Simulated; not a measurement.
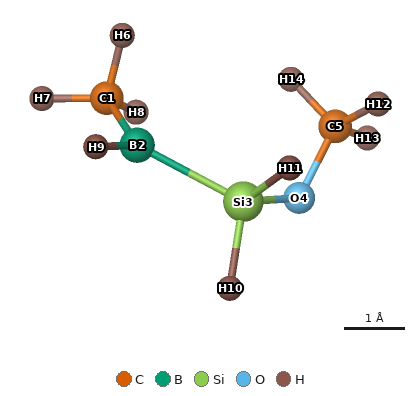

*The input geometry (ball-and-stick view, seen at a tilt; atoms are numbered from 1 in the order of the input).*

**Molecular dynamics of C₂H₉BOSi (part 1 of 2)**

- system: C₂H₉BOSi, SMILES CB[SiH2]OC
- method: RKS r2SCAN/6-31G*

The geometry comes from this level: PBE0-D4/def2-TZVP. Figures and captions count atoms from 1; the log counts them from 0 in places.

What the program printed
```
Functional definition: r2SCAN
  name "r2SCAN"
  cite "Furness, Kaplan, Ning, Perdew & Sun, J. Phys. Chem. Lett. 11, 8208 (2020) doi:10.1021/acs.jpclett.0c02405"
  cite "Furness, Kaplan, Ning, Perdew & Sun, J. Phys. Chem. Lett. 11, 9248 (2020) doi:10.1021/acs.jpclett.0c03077"
  parent r2scan
  parameter k0 = 0.174
  parameter k1 = 0.065
  parameter a1 = 4.9479
  exchange = r2scan_x(k0 = k0, k1 = k1, a1 = a1)
  correlation = r2scan_c
1220 factors; their error is unknown
mean field evaluation 1: about -12809.4122 eV, gradient 6.1e1 eV
mean field evaluation 2: about -12796.4300 eV, gradient 9.9e1 eV
mean field evaluation 4: about -12817.3177 eV, gradient 4.5e0 eV
mean field evaluation 8: about -12817.3680 eV, gradient 7.9e-2 eV
mean field evaluation 16: about -12817.2705 eV, gradient 6.5e-5 eV
mean field -12817.27045937 eV, -471.0260015240 hartree, gradient 2.1e-5 eV, S^2 0.000000; 0 other end points of the search recorded, 0 dependent functions left out
the calculation of the forces begins
reference -12817.27046901 eV, -471.0260018781 hartree; 24, 24 occupied and 73, 73 virtual orbitals, 1220 factors
md step     0: t =     0.00 fs  T =  1000.0 K  F+E_penalty+E_count = -12817.27045937 eV  E_kin = 1.551120 eV  conserved = -12815.71933939 eV  (27 SCF iters)
these checks for a lower state are left out or cut short: starts, cluster_reference, orbital_swaps, neighbouring_geometries, increment
1220 factors; their error is unknown
mean field -12817.23304573 eV, -471.0246265979 hartree, gradient 8.2e-6 eV, S^2 0.000000; 0 other end points of the search recorded, 0 dependent functions left out
[... from here on the field's lines of each further geometry are left out, up to the last ...]
md step     1: t =     0.50 fs  T =   976.5 K  F+E_penalty+E_count = -12817.23304573 eV  E_kin = 1.514647 eV  conserved = -12815.71839900 eV  (29 SCF iters)
md step     2: t =     1.00 fs  T =   901.4 K  F+E_penalty+E_count = -12817.11450720 eV  E_kin = 1.398173 eV  conserved = -12815.71633668 eV  (29 SCF iters)
md step     3: t =     1.50 fs  T =   794.3 K  F+E_penalty+E_count = -12816.94588758 eV  E_kin = 1.232061 eV  conserved = -12815.71383764 eV  (29 SCF iters)
md step     4: t =     2.00 fs  T =   679.4 K  F+E_penalty+E_count = -12816.76548200 eV  E_kin = 1.053904 eV  conserved = -12815.71160831 eV  (29 SCF iters)
md step     5: t =     2.50 fs  T =   578.7 K  F+E_penalty+E_count = -12816.60782028 eV  E_kin = 0.897702 eV  conserved = -12815.71018079 eV  (29 SCF iters)
md step     6: t =     3.00 fs  T =   506.5 K  F+E_penalty+E_count = -12816.49534566 eV  E_kin = 0.785717 eV  conserved = -12815.70973610 eV  (29 SCF iters)
md step     7: t =     3.50 fs  T =   467.7 K  F+E_penalty+E_count = -12816.43537435 eV  E_kin = 0.725440 eV  conserved = -12815.71010088 eV  (29 SCF iters)
md step     8: t =     4.00 fs  T =   458.9 K  F+E_penalty+E_count = -12816.42244344 eV  E_kin = 0.711756 eV  conserved = -12815.71092945 eV  (30 SCF iters)
md step     9: t =     4.50 fs  T =   471.8 K  F+E_penalty+E_count = -12816.44343466 eV  E_kin = 0.731844 eV  conserved = -12815.71192767 eV  (29 SCF iters)
md step    10: t =     5.00 fs  T =   496.2 K  F+E_penalty+E_count = -12816.48221916 eV  E_kin = 0.769726 eV  conserved = -12815.71294935 eV  (30 SCF iters)
md step    11: t =     5.50 fs  T =   521.5 K  F+E_penalty+E_count = -12816.52228729 eV  E_kin = 0.808942 eV  conserved = -12815.71394622 eV  (29 SCF iters)
md step    12: t =     6.00 fs  T =   537.6 K  F+E_penalty+E_count = -12816.54800184 eV  E_kin = 0.833934 eV  conserved = -12815.71483870 eV  (29 SCF iters)
md step    13: t =     6.50 fs  T =   536.3 K  F+E_penalty+E_count = -12816.54627710 eV  E_kin = 0.831838 eV  conserved = -12815.71540251 eV  (29 SCF iters)
md step    14: t =     7.00 fs  T =   513.3 K  F+E_penalty+E_count = -12816.51025857 eV  E_kin = 0.796172 eV  conserved = -12815.71525673 eV  (30 SCF iters)
md step    15: t =     7.50 fs  T =   472.1 K  F+E_penalty+E_count = -12816.44490119 eV  E_kin = 0.732209 eV  conserved = -12815.71407511 eV  (30 SCF iters)
md step    16: t =     8.00 fs  T =   426.0 K  F+E_penalty+E_count = -12816.37114560 eV  E_kin = 0.660734 eV  conserved = -12815.71200695 eV  (30 SCF iters)
md step    17: t =     8.50 fs  T =   396.0 K  F+E_penalty+E_count = -12816.32250625 eV  E_kin = 0.614289 eV  conserved = -12815.71002578 eV  (29 SCF iters)
md step    18: t =     9.00 fs  T =   401.2 K  F+E_penalty+E_count = -12816.32982158 eV  E_kin = 0.622304 eV  conserved = -12815.70955113 eV  (29 SCF iters)
md step    19: t =     9.50 fs  T =   445.8 K  F+E_penalty+E_count = -12816.40043513 eV  E_kin = 0.691455 eV  conserved = -12815.71127205 eV  (29 SCF iters)
the calculation of the forces begins
reference -12816.50862854 eV, -470.9980047573 hartree; 24, 24 occupied and 73, 73 virtual orbitals, 1220 factors
1220 factors; their error is unknown
mean field evaluation 192: about -12816.5086 eV, gradient 6.4e-2 eV
mean field -12816.50861881 eV, -470.9980043998 hartree, gradient 1.4e-5 eV, S^2 0.000000; 1 other end points of the search recorded, 0 dependent functions left out
the calculation of the forces begins
reference -12816.50862854 eV, -470.9980047573 hartree; 24, 24 occupied and 73, 73 virtual orbitals, 1220 factors
md step    20: t =    10.00 fs  T =   513.8 K  F+E_penalty+E_count = -12816.50861881 eV  E_kin = 0.796900 eV  conserved = -12815.71432466 eV  (29 SCF iters)
```

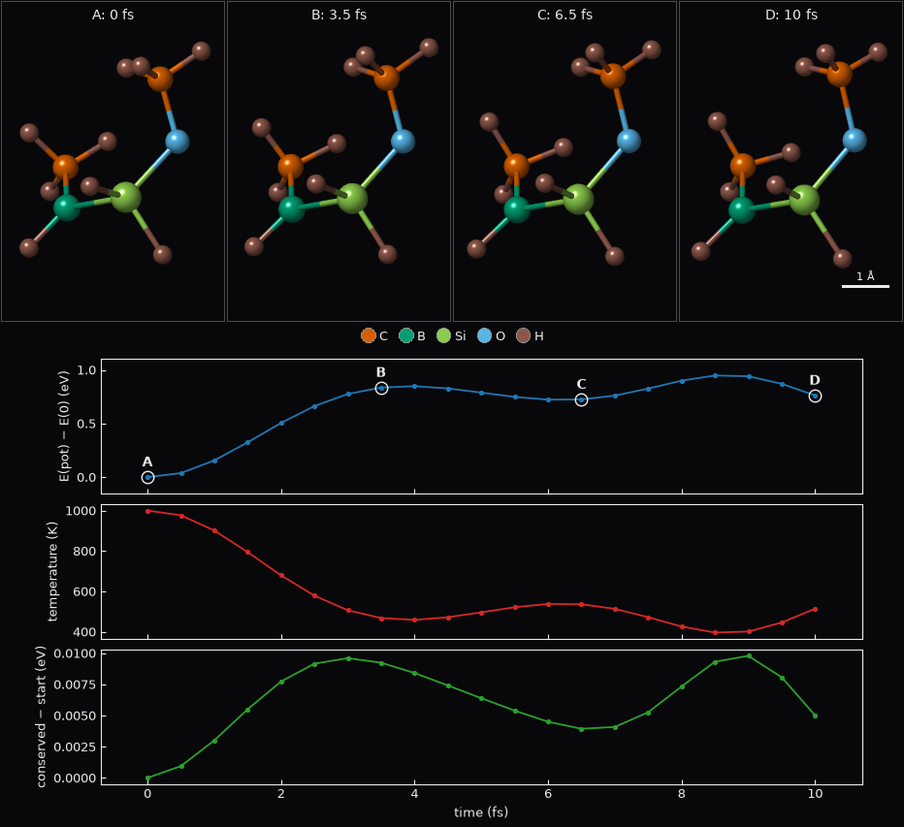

*Frames of the molecular dynamics (ball-and-stick, seen at a tilt) above the curves, on which the letters mark them.*

The trajectory kept here has 21 frames over 10 fs. The temperature starts at 1000 K, ranges from 396 to 1000 K and averages 478 K over the second half. The potential energy ends 0.762 eV above its first value. The conserved quantity stays within 0.0098 eV. After an unweighted best fit of the last frame on the first, the root-mean-square displacement is 0.17 Å, and H6 has moved furthest (0.30 Å).

```
Total energy: -12816.50862854 eV, -470.9980047573 hartree
Atom 0 at    -1.632867     0.592774     1.145757 Å, force     0.488388    -0.735890     0.200882 eV/Å
Atom 1 at    -0.279927    -0.130504     1.654382 Å, force    -0.230289     0.780567     0.710264 eV/Å
Atom 2 at     1.058760    -1.038673     0.336819 Å, force    -0.978022    -0.172411    -0.796191 eV/Å
Atom 3 at     0.588762    -0.916349    -1.300134 Å, force     0.732770     0.368071    -0.123897 eV/Å
Atom 4 at     0.633479     0.303442    -2.121160 Å, force    -2.971622    -1.906170     3.001923 eV/Å
Atom 5 at    -1.538839     1.657676     0.812730 Å, force     0.071338    -0.577917     0.510313 eV/Å
Atom 6 at    -2.463849     0.467830     1.884443 Å, force     0.536239     0.431200    -0.424135 eV/Å
Atom 7 at    -1.898380     0.048199     0.239653 Å, force    -0.418464    -0.003105    -0.403784 eV/Å
Atom 8 at    -0.102955    -0.102849     2.902656 Å, force     0.088990    -0.248983    -1.130948 eV/Å
Atom 9 at     1.244033    -2.531628     0.660633 Å, force    -0.235543     0.715465    -0.231000 eV/Å
Atom 10 at     2.381475    -0.441754     0.329673 Å, force     0.881861     0.420543     0.486301 eV/Å
Atom 11 at     1.502590     0.782747    -2.375358 Å, force     3.109528     0.581510    -0.241671 eV/Å
Atom 12 at     0.089576     0.057044    -2.973265 Å, force    -0.753766    -0.616109    -1.949141 eV/Å
Atom 13 at    -0.001257     1.003692    -1.611082 Å, force    -0.321409     0.963229     0.391084 eV/Å
Dipole moment:    -0.135315     0.365132    -0.022506 e Å
```

Trajectory as extended XYZ (Å, eV, eV/Å), 15 of the 21 frames kept, from step=0 to step=20
```
14
Properties=species:S:1:pos:R:3:forces:R:3 step=0 time_fs=0.0 energy=-12817.27046 temperature=1000.0
C    -1.6013    0.5619    1.1496   -0.0023   0.0277   0.0071
B    -0.2823   -0.1404    1.5694    0.1320  -0.1126   0.0304
Si    1.0357   -0.9911    0.3048    0.0717   0.0812   0.3811
O     0.6078   -0.9503   -1.2932   -0.1632  -0.3830  -0.3738
C     0.5977    0.2523   -2.0206    0.0117   0.1829  -0.0566
H    -1.3279    1.6319    1.1124    0.0067   0.1102  -0.0104
H    -2.4016    0.4979    1.8912   -0.1224  -0.0014   0.0913
H    -1.9834    0.3052    0.1600   -0.0592  -0.0304  -0.1387
H     0.0123   -0.1526    2.7360    0.0045   0.0149   0.0875
H     1.1816   -2.4356    0.6378    0.0157  -0.0455   0.0178
H     2.3741   -0.3374    0.4746    0.1019   0.0084   0.0350
H     1.5995    0.6956   -2.0785    0.1413   0.0716  -0.0102
H     0.2561    0.0398   -3.0355   -0.0415  -0.0422  -0.1213
H    -0.0810    0.9935   -1.5792   -0.0969   0.1182   0.0609
14
Properties=species:S:1:pos:R:3:forces:R:3 step=1 time_fs=0.5 energy=-12817.23305 temperature=976.5
C    -1.6049    0.5657    1.1520    0.4262  -0.5205  -0.6689
B    -0.2815   -0.1409    1.5750   -0.0152  -0.0040  -0.3013
Si    1.0359   -0.9947    0.3064    0.4584   0.4972   0.3747
O     0.6063   -0.9490   -1.2925   -0.0493  -0.2097  -0.4971
C     0.6016    0.2531   -2.0244    0.0118   0.5530  -0.5318
H    -1.3390    1.6220    1.0880    0.0905   0.5311   0.0430
H    -2.3910    0.4897    1.8826   -0.5669   0.0169   0.4641
H    -1.9743    0.2920    0.1538   -0.0417  -0.0025   0.0979
H    -0.0001   -0.1461    2.7311    0.1084  -0.0212   0.3908
H     1.1838   -2.4289    0.6379    0.0335  -0.2215   0.0405
H     2.4025   -0.3293    0.4645   -0.3241  -0.1894   0.0149
H     1.6179    0.7279   -2.1041   -0.5785  -0.3992   0.1062
H     0.2275    0.0440   -3.0517    0.2852   0.0187   0.4792
H    -0.0910    0.9954   -1.5814    0.1617  -0.0489  -0.0122
14
Properties=species:S:1:pos:R:3:forces:R:3 step=3 time_fs=1.5 energy=-12816.94589 temperature=794.3
C    -1.6117    0.5730    1.1562    1.2428  -1.4573  -1.8523
B    -0.2797   -0.1420    1.5859   -0.2764   0.2071  -0.9211
Si    1.0363   -1.0016    0.3096    1.0439   1.2153   0.3173
O     0.6032   -0.9465   -1.2914    0.1565   0.0891  -0.7044
C     0.6094    0.2552   -2.0323   -0.2731   1.1615  -1.2220
H    -1.3605    1.6071    1.0397    0.2100   1.2258   0.1147
H    -2.3750    0.4734    1.8696   -1.3543   0.0361   1.1209
H    -1.9564    0.2656    0.1428   -0.0335   0.0572   0.5265
H    -0.0241   -0.1335    2.7247    0.2914  -0.0872   0.9534
H     1.1886   -2.4177    0.6387    0.0681  -0.5548   0.0829
H     2.4561   -0.3150    0.4445   -0.9903  -0.4934   0.0104
H     1.6493    0.7887   -2.1542   -1.5776  -1.1637   0.3515
H     0.1731    0.0528   -3.0794    0.8714   0.0777   1.3538
H    -0.1092    0.9985   -1.5863    0.6211  -0.3133  -0.1317
14
Properties=species:S:1:pos:R:3:forces:R:3 step=4 time_fs=2.0 energy=-12816.76548 temperature=679.4
C    -1.6148    0.5762    1.1579    1.5364  -1.7600  -2.2350
B    -0.2790   -0.1425    1.5911   -0.3767   0.3064  -1.1526
Si    1.0367   -1.0049    0.3113    1.2471   1.4994   0.2695
O     0.6017   -0.9452   -1.2910    0.2484   0.2095  -0.7815
C     0.6132    0.2566   -2.0366   -0.5000   1.3735  -1.4217
H    -1.3705    1.6036    1.0158    0.2256   1.4060   0.1490
H    -2.3714    0.4654    1.8667   -1.5788   0.0546   1.2957
H    -1.9476    0.2526    0.1390   -0.0485   0.0810   0.6869
H    -0.0351   -0.1275    2.7246    0.3585  -0.1161   1.1578
H     1.1912   -2.4139    0.6393    0.0822  -0.6918   0.0989
H     2.4797   -0.3095    0.4345   -1.2320  -0.6010   0.0224
H     1.6598    0.8153   -2.1782   -1.8657  -1.4440   0.4645
H     0.1487    0.0574   -3.0889    1.1046   0.0764   1.6135
H    -0.1163    0.9991   -1.5891    0.7990  -0.3938  -0.1675
14
Properties=species:S:1:pos:R:3:forces:R:3 step=6 time_fs=3.0 energy=-12816.49535 temperature=506.5
C    -1.6200    0.5816    1.1597    1.7172  -1.9400  -2.4163
B    -0.2777   -0.1433    1.6007   -0.4974   0.4897  -1.3363
Si    1.0377   -1.0111    0.3147    1.5097   1.8860   0.1463
O     0.5987   -0.9425   -1.2906    0.4114   0.3876  -0.8732
C     0.6205    0.2602   -2.0461   -0.9798   1.6002  -1.5667
H    -1.3890    1.6069    0.9694    0.1530   1.3060   0.2661
H    -2.3757    0.4498    1.8704   -1.4991   0.1580   1.1614
H    -1.9303    0.2271    0.1365   -0.1162   0.1045   0.8581
H    -0.0545   -0.1163    2.7330    0.4254  -0.1674   1.2936
H     1.1970   -2.4115    0.6413    0.0967  -0.8588   0.1117
H     2.5177   -0.3029    0.4147   -1.5601  -0.7415   0.0658
H     1.6671    0.8577   -2.2225   -2.1056  -1.8157   0.6511
H     0.1083    0.0672   -3.0959    1.4258   0.0253   1.8156
H    -0.1246    0.9973   -1.5960    1.0190  -0.4339  -0.1773
```

Run time: the run behind this (14 atoms in its input) took 49 s of wall time on 4 threads of Arm Neoverse V1. Launch command: `dft run in.yaml --threads 4 --pin off --events-out ev --progress --plain --max-ram 10444MiB`. The host was shared, so the time is rough. The program was a development build.
